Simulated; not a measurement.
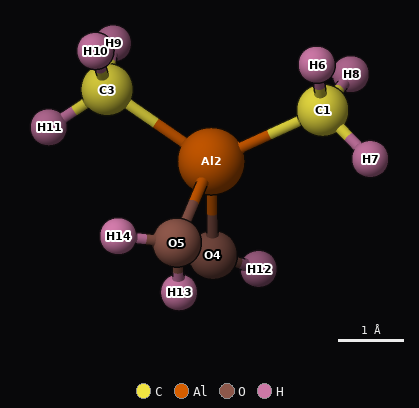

*The structure as given in the input (ball-and-stick view, seen on its broad side; atoms are numbered from 1 in the order of the input). Sticks mark near contacts.*

Bond lengths as drawn: Al–C 1.96 Å, Al–O 1.75 to 2.02 Å, C–H 1.09 to 1.10 Å and H–O 0.95 to 0.98 Å.

## Molecular dynamics, with input and output: C$_{2}$H$_{9}$AlO$_{2}$ (part 1 of 2)

System: C$_{2}$H$_{9}$AlO$_{2}$, SMILES [CH3][Al-]([CH3])([OH])[OH2+].
Method: RKS BLYP/6-31G*.

The geometry comes from this level: PBE0-D4/def2-TZVP. Figures and captions count atoms from 1; the log counts them from 0 in places.

Input:
```yaml
crystal:
  periodic: [false, false, false]
  atoms:
    - {symbol: C, position_ang: [-1.416206, 1.337214, 0.199922]}
    - {symbol: Al, position_ang: [-0.185047, -0.176284, 0.022124]}
    - {symbol: C, position_ang: [1.297361, -0.426522, 1.286017]}
    - {symbol: O, position_ang: [-0.802073, -1.629604, -0.739356]}
    - {symbol: O, position_ang: [0.823050, 0.056111, -1.711896]}
    - {symbol: H, position_ang: [-0.884248, 2.271459, 0.407793]}
    - {symbol: H, position_ang: [-2.014640, 1.496744, -0.702569]}
    - {symbol: H, position_ang: [-2.118904, 1.188842, 1.027415]}
    - {symbol: H, position_ang: [0.919228, -0.638601, 2.292078]}
    - {symbol: H, position_ang: [1.926872, 0.465762, 1.379310]}
    - {symbol: H, position_ang: [1.947870, -1.266310, 1.018342]}
    - {symbol: H, position_ang: [-1.723783, -1.876704, -0.731680]}
    - {symbol: H, position_ang: [0.442240, -0.764517, -2.079002]}
    - {symbol: H, position_ang: [1.775380, -0.066890, -1.639700]}
basis:
  gaussian: {orbitals: "6-31G*"}
hamiltonian: {xc: {name: BLYP}}
md: {timestep: 1 fs, n_steps: 50, ensemble: nve, temperature: 1000, initial_velocities: maxwell_boltzmann, seed: 15}
```

Run on 4 threads of Arm Neoverse V2, 23 GiB of memory available, shared host.

Launched with:
```bash
dft run in.yaml --threads 4 --pin off --events-out ev --progress --plain --max-ram 10444MiB
```

The program's output:
```
Functional definition: BLYP
  name "BLYP"
  cite "Becke, Phys. Rev. A 38, 3098 (1988) doi:10.1103/PhysRevA.38.3098"
  cite "Lee, Yang & Parr, Phys. Rev. B 37, 785 (1988) doi:10.1103/PhysRevB.37.785"
  parameter beta = 0.0042
  parameter a = 0.04918
  parameter b = 0.132
  parameter c = 0.2533
  parameter d = 0.349
  exchange = b88_x(beta = beta)
  correlation = lyp_c(a = a, b = b, c = c, d = d)
1220 factors; their error is unknown
mean field evaluation 1: about -12887.7145 eV, gradient 1.1e2 eV
mean field evaluation 2: about -12831.7791 eV, gradient 1.8e2 eV
mean field evaluation 4: about -12910.7892 eV, gradient 1.1e1 eV
mean field evaluation 8: about -12911.0282 eV, gradient 2.0e-1 eV
mean field evaluation 16: about -12910.9747 eV, gradient 3.1e-4 eV
mean field -12910.97472395 eV, -474.4695697323 hartree, gradient 5.1e-5 eV, S^2 0.000000; 0 other end points of the search recorded, 0 dependent functions left out
the calculation of the forces begins
reference -12910.97510182 eV, -474.4695836186 hartree; 25, 25 occupied and 72, 72 virtual orbitals, 1220 factors
md step     0: t =     0.00 fs  T =  1000.0 K  F+E_penalty+E_count = -12910.97472395 eV  E_kin = 1.551120 eV  conserved = -12909.42360396 eV  (28 SCF iters)
these checks for a lower state are left out or cut short: starts, cluster_reference, orbital_swaps, neighbouring_geometries, increment
1220 factors; their error is unknown
mean field -12910.86258999 eV, -474.4654488853 hartree, gradient 1.9e-5 eV, S^2 0.000000; 0 other end points of the search recorded, 0 dependent functions left out
the calculation of the forces begins
reference -12910.86296710 eV, -474.4654627438 hartree; 25, 25 occupied and 72, 72 virtual orbitals, 1220 factors
md step     1: t =     1.00 fs  T =   932.9 K  F+E_penalty+E_count = -12910.86258999 eV  E_kin = 1.447037 eV  conserved = -12909.41555277 eV  (29 SCF iters)
[... from here on the SCF iterations and repeated set-up lines of each step are left out, up to the last step ...]
md step     2: t =     2.00 fs  T =   835.5 K  F+E_penalty+E_count = -12910.70137831 eV  E_kin = 1.295973 eV  conserved = -12909.40540540 eV  (29 SCF iters)
md step     3: t =     3.00 fs  T =   790.4 K  F+E_penalty+E_count = -12910.63553691 eV  E_kin = 1.226005 eV  conserved = -12909.40953171 eV  (30 SCF iters)
md step     4: t =     4.00 fs  T =   772.2 K  F+E_penalty+E_count = -12910.61535867 eV  E_kin = 1.197742 eV  conserved = -12909.41761673 eV  (29 SCF iters)
md step     5: t =     5.00 fs  T =   713.8 K  F+E_penalty+E_count = -12910.52353317 eV  E_kin = 1.107200 eV  conserved = -12909.41633318 eV  (30 SCF iters)
md step     6: t =     6.00 fs  T =   614.1 K  F+E_penalty+E_count = -12910.36338509 eV  E_kin = 0.952545 eV  conserved = -12909.41084029 eV  (29 SCF iters)
md step     7: t =     7.00 fs  T =   518.6 K  F+E_penalty+E_count = -12910.21069350 eV  E_kin = 0.804360 eV  conserved = -12909.40633329 eV  (30 SCF iters)
md step     8: t =     8.00 fs  T =   470.6 K  F+E_penalty+E_count = -12910.13426477 eV  E_kin = 0.729950 eV  conserved = -12909.40431451 eV  (31 SCF iters)
md step     9: t =     9.00 fs  T =   486.2 K  F+E_penalty+E_count = -12910.16179232 eV  E_kin = 0.754227 eV  conserved = -12909.40756562 eV  (31 SCF iters)
md step    10: t =    10.00 fs  T =   533.7 K  F+E_penalty+E_count = -12910.24277316 eV  E_kin = 0.827772 eV  conserved = -12909.41500071 eV  (29 SCF iters)
md step    11: t =    11.00 fs  T =   549.6 K  F+E_penalty+E_count = -12910.27174820 eV  E_kin = 0.852561 eV  conserved = -12909.41918767 eV  (29 SCF iters)
md step    12: t =    12.00 fs  T =   504.7 K  F+E_penalty+E_count = -12910.19750903 eV  E_kin = 0.782887 eV  conserved = -12909.41462209 eV  (29 SCF iters)
md step    13: t =    13.00 fs  T =   448.4 K  F+E_penalty+E_count = -12910.10052455 eV  E_kin = 0.695448 eV  conserved = -12909.40507665 eV  (29 SCF iters)
md step    14: t =    14.00 fs  T =   460.7 K  F+E_penalty+E_count = -12910.12027037 eV  E_kin = 0.714568 eV  conserved = -12909.40570275 eV  (30 SCF iters)
md step    15: t =    15.00 fs  T =   533.8 K  F+E_penalty+E_count = -12910.24482989 eV  E_kin = 0.827934 eV  conserved = -12909.41689566 eV  (30 SCF iters)
md step    16: t =    16.00 fs  T =   576.1 K  F+E_penalty+E_count = -12910.31378150 eV  E_kin = 0.893651 eV  conserved = -12909.42013029 eV  (30 SCF iters)
md step    17: t =    17.00 fs  T =   549.7 K  F+E_penalty+E_count = -12910.26628092 eV  E_kin = 0.852711 eV  conserved = -12909.41356998 eV  (30 SCF iters)
md step    18: t =    18.00 fs  T =   504.1 K  F+E_penalty+E_count = -12910.18855739 eV  E_kin = 0.781958 eV  conserved = -12909.40659899 eV  (30 SCF iters)
md step    19: t =    19.00 fs  T =   502.7 K  F+E_penalty+E_count = -12910.18452123 eV  E_kin = 0.779821 eV  conserved = -12909.40470019 eV  (30 SCF iters)
md step    20: t =    20.00 fs  T =   564.3 K  F+E_penalty+E_count = -12910.28403088 eV  E_kin = 0.875328 eV  conserved = -12909.40870239 eV  (30 SCF iters)
md step    21: t =    21.00 fs  T =   652.3 K  F+E_penalty+E_count = -12910.42729176 eV  E_kin = 1.011768 eV  conserved = -12909.41552423 eV  (29 SCF iters)
md step    22: t =    22.00 fs  T =   707.0 K  F+E_penalty+E_count = -12910.51594633 eV  E_kin = 1.096679 eV  conserved = -12909.41926696 eV  (30 SCF iters)
md step    23: t =    23.00 fs  T =   697.4 K  F+E_penalty+E_count = -12910.49951479 eV  E_kin = 1.081814 eV  conserved = -12909.41770030 eV  (29 SCF iters)
md step    24: t =    24.00 fs  T =   646.9 K  F+E_penalty+E_count = -12910.41391528 eV  E_kin = 1.003470 eV  conserved = -12909.41044507 eV  (30 SCF iters)
md step    25: t =    25.00 fs  T =   621.5 K  F+E_penalty+E_count = -12910.37051798 eV  E_kin = 0.964065 eV  conserved = -12909.40645273 eV  (30 SCF iters)
md step    26: t =    26.00 fs  T =   648.6 K  F+E_penalty+E_count = -12910.41995616 eV  E_kin = 1.005993 eV  conserved = -12909.41396318 eV  (29 SCF iters)
md step    27: t =    27.00 fs  T =   670.1 K  F+E_penalty+E_count = -12910.45810464 eV  E_kin = 1.039442 eV  conserved = -12909.41866227 eV  (30 SCF iters)
md step    28: t =    28.00 fs  T =   637.9 K  F+E_penalty+E_count = -12910.40545105 eV  E_kin = 0.989443 eV  conserved = -12909.41600777 eV  (30 SCF iters)
md step    29: t =    29.00 fs  T =   565.3 K  F+E_penalty+E_count = -12910.28857587 eV  E_kin = 0.876780 eV  conserved = -12909.41179600 eV  (30 SCF iters)
md step    30: t =    30.00 fs  T =   490.4 K  F+E_penalty+E_count = -12910.16916951 eV  E_kin = 0.760609 eV  conserved = -12909.40856028 eV  (30 SCF iters)
md step    31: t =    31.00 fs  T =   446.6 K  F+E_penalty+E_count = -12910.09950363 eV  E_kin = 0.692772 eV  conserved = -12909.40673205 eV  (30 SCF iters)
md step    32: t =    32.00 fs  T =   450.9 K  F+E_penalty+E_count = -12910.10793760 eV  E_kin = 0.699377 eV  conserved = -12909.40856101 eV  (30 SCF iters)
md step    33: t =    33.00 fs  T =   480.6 K  F+E_penalty+E_count = -12910.16213549 eV  E_kin = 0.745539 eV  conserved = -12909.41659670 eV  (30 SCF iters)
md step    34: t =    34.00 fs  T =   469.3 K  F+E_penalty+E_count = -12910.14905403 eV  E_kin = 0.727972 eV  conserved = -12909.42108161 eV  (30 SCF iters)
md step    35: t =    35.00 fs  T =   391.7 K  F+E_penalty+E_count = -12910.01877262 eV  E_kin = 0.607534 eV  conserved = -12909.41123832 eV  (30 SCF iters)
md step    36: t =    36.00 fs  T =   331.0 K  F+E_penalty+E_count = -12909.91539648 eV  E_kin = 0.513462 eV  conserved = -12909.40193401 eV  (30 SCF iters)
md step    37: t =    37.00 fs  T =   357.7 K  F+E_penalty+E_count = -12909.96497829 eV  E_kin = 0.554893 eV  conserved = -12909.41008500 eV  (29 SCF iters)
md step    38: t =    38.00 fs  T =   412.5 K  F+E_penalty+E_count = -12910.05856301 eV  E_kin = 0.639822 eV  conserved = -12909.41874138 eV  (30 SCF iters)
md step    39: t =    39.00 fs  T =   417.6 K  F+E_penalty+E_count = -12910.06402823 eV  E_kin = 0.647803 eV  conserved = -12909.41622537 eV  (30 SCF iters)
md step    40: t =    40.00 fs  T =   381.8 K  F+E_penalty+E_count = -12910.00262338 eV  E_kin = 0.592244 eV  conserved = -12909.41037892 eV  (31 SCF iters)
md step    41: t =    41.00 fs  T =   355.1 K  F+E_penalty+E_count = -12909.95798783 eV  E_kin = 0.550758 eV  conserved = -12909.40722947 eV  (31 SCF iters)
md step    42: t =    42.00 fs  T =   369.7 K  F+E_penalty+E_count = -12909.98065643 eV  E_kin = 0.573479 eV  conserved = -12909.40717714 eV  (31 SCF iters)
md step    43: t =    43.00 fs  T =   425.8 K  F+E_penalty+E_count = -12910.07085246 eV  E_kin = 0.660442 eV  conserved = -12909.41041030 eV  (29 SCF iters)
md step    44: t =    44.00 fs  T =   490.9 K  F+E_penalty+E_count = -12910.17739497 eV  E_kin = 0.761406 eV  conserved = -12909.41598881 eV  (30 SCF iters)
md step    45: t =    45.00 fs  T =   516.4 K  F+E_penalty+E_count = -12910.21972084 eV  E_kin = 0.801049 eV  conserved = -12909.41867210 eV  (29 SCF iters)
md step    46: t =    46.00 fs  T =   486.1 K  F+E_penalty+E_count = -12910.16699685 eV  E_kin = 0.753931 eV  conserved = -12909.41306617 eV  (30 SCF iters)
md step    47: t =    47.00 fs  T =   451.6 K  F+E_penalty+E_count = -12910.10611551 eV  E_kin = 0.700561 eV  conserved = -12909.40555445 eV  (30 SCF iters)
md step    48: t =    48.00 fs  T =   470.8 K  F+E_penalty+E_count = -12910.13967689 eV  E_kin = 0.730250 eV  conserved = -12909.40942670 eV  (30 SCF iters)
md step    49: t =    49.00 fs  T =   518.2 K  F+E_penalty+E_count = -12910.21925023 eV  E_kin = 0.803718 eV  conserved = -12909.41553179 eV  (30 SCF iters)
these checks for a lower state are left out or cut short: starts, cluster_reference, orbital_swaps, neighbouring_geometries, increment
1220 factors; their error is unknown
mean field -12910.25480063 eV, -474.4431130382 hartree, gradient 2.6e-5 eV, S^2 0.000000; 0 other end points of the search recorded, 0 dependent functions left out
the calculation of the forces begins
reference -12910.25516620 eV, -474.4431264726 hartree; 25, 25 occupied and 72, 72 virtual orbitals, 1220 factors
1220 factors; their error is unknown
mean field evaluation 416: about -12910.3091 eV, gradient 9.9e-1 eV
mean field -12910.25480063 eV, -474.4431130382 hartree, gradient 2.6e-5 eV, S^2 0.000000; 1 other end points of the search recorded, 0 dependent functions left out
the calculation of the forces begins
reference -12910.25516620 eV, -474.4431264726 hartree; 25, 25 occupied and 72, 72 virtual orbitals, 1220 factors
md step    50: t =    50.00 fs  T =   541.6 K  F+E_penalty+E_count = -12910.25480063 eV  E_kin = 0.840085 eV  conserved = -12909.41471576 eV  (30 SCF iters)
```
